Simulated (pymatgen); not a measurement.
# X-ray and neutron powder patterns of CdHClO

CdHClO in the hexagonal space group P6₃mc; a = 3.665 Å and c = 10.230 Å. Both patterns were computed from this one structure by kinematic theory, for Cu Kα radiation (1.5418 Å) and neutrons of 1.494 Å (nuclear scattering alone). The axis Q = 4π sin θ/λ doesn’t depend on the wavelength, so lines of the same planes stand at the same place.

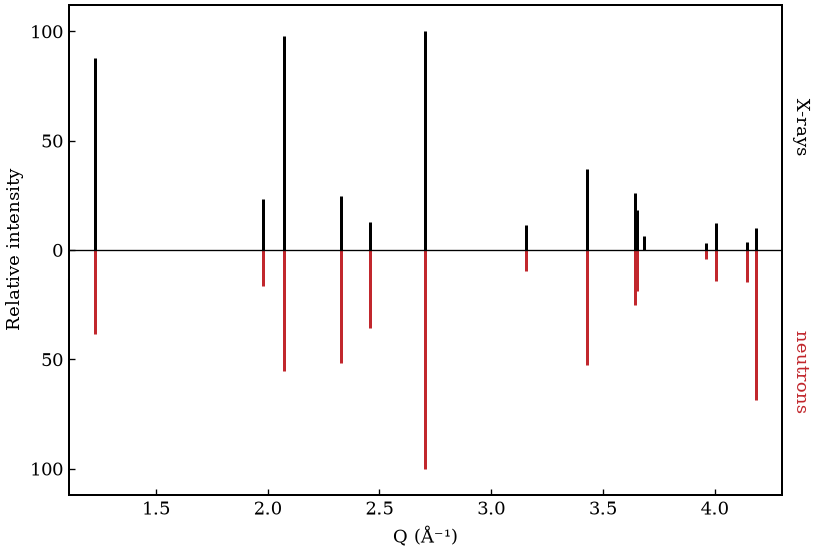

(103), at d = 2.323 Å, is the strongest line with both in the range shown. (106) goes from 10 % with X-rays to 69 % with neutrons. (002) goes from 88 % with X-rays to 38 % with neutrons. X-rays scatter from electrons, so Cd with 48 of them outweighs H with 1, and the atoms' scattering falls off towards high Q. Neutrons scatter from nuclei, without such a fall-off, and with scattering lengths that have nothing to do with the number of electrons: 4.9 fm for Cd, 9.6 fm for Cl, 5.8 fm for O and −3.7 fm for H. The negative sign of H means a phase opposite to that of the other nuclei. The X-ray pattern was computed with B factors of 0.4 to 0.7 Å², the neutron pattern with B factors of 0.7 to 1.4 Å². Both patterns are scaled to their strongest line in the range shown; lines under about 2 % are missing.

Measured cost of the runs behind these results (pymatgen, CdHClO), all on 1 thread of Arm Neoverse N1, shared host:

| run | wall time |
| --- | --- |
| X-ray powder pattern | 2 s |
| neutron powder pattern | 2 s |
